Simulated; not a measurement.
# Spin waves in NiPbO₃

NiPbO₃ (space group R3c, No. 161), with a = 5.392 Å and c = 14.017 Å. Magnons computed with PBEsol with a Hubbard term (U − J = 6.0 eV on Ni, a chosen value on which the result depends), from exchange couplings between the atomic moments.

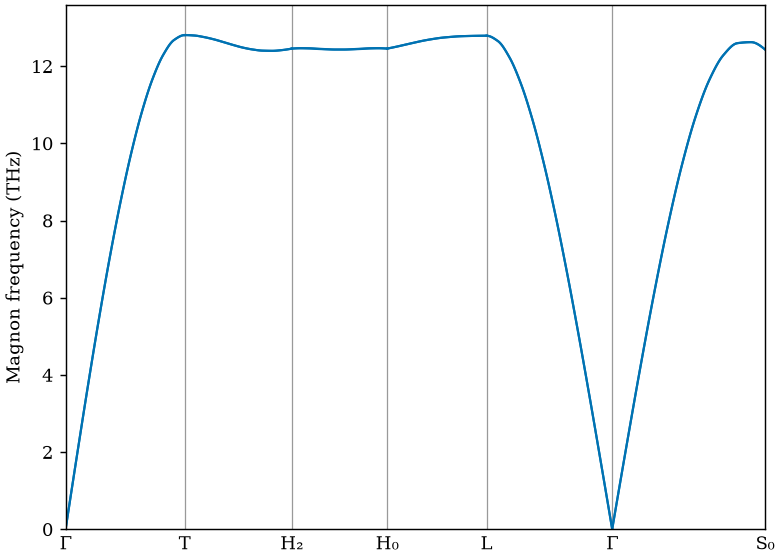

The order computed is antiferromagnetic, with moments of 1.64 μB on Ni. It is the lowest of the few orders that were tried for this material, which needn't be the order found in nature. Two branches, one for each magnetic atom of the cell and coinciding, reach up to 12.81 THz, at T and L. From Γ towards T the energy starts out roughly in proportion to the wavevector, as it should in an antiferromagnet. The calculation knows no magnetic anisotropy, which would open a small gap at Γ.

Whether NiPbO₃ takes this structure at room conditions isn't tested here.

The run (SCF, exchange couplings and bands, from a saved state, PBEsol+U, spin-polarised, NiPbO3, 10 atoms, k-mesh 6×6×6, cutoff 420 eV) took 9.3 min on 4 threads of Arm Neoverse V2, shared host. The earlier runs whose files it reads are not counted.
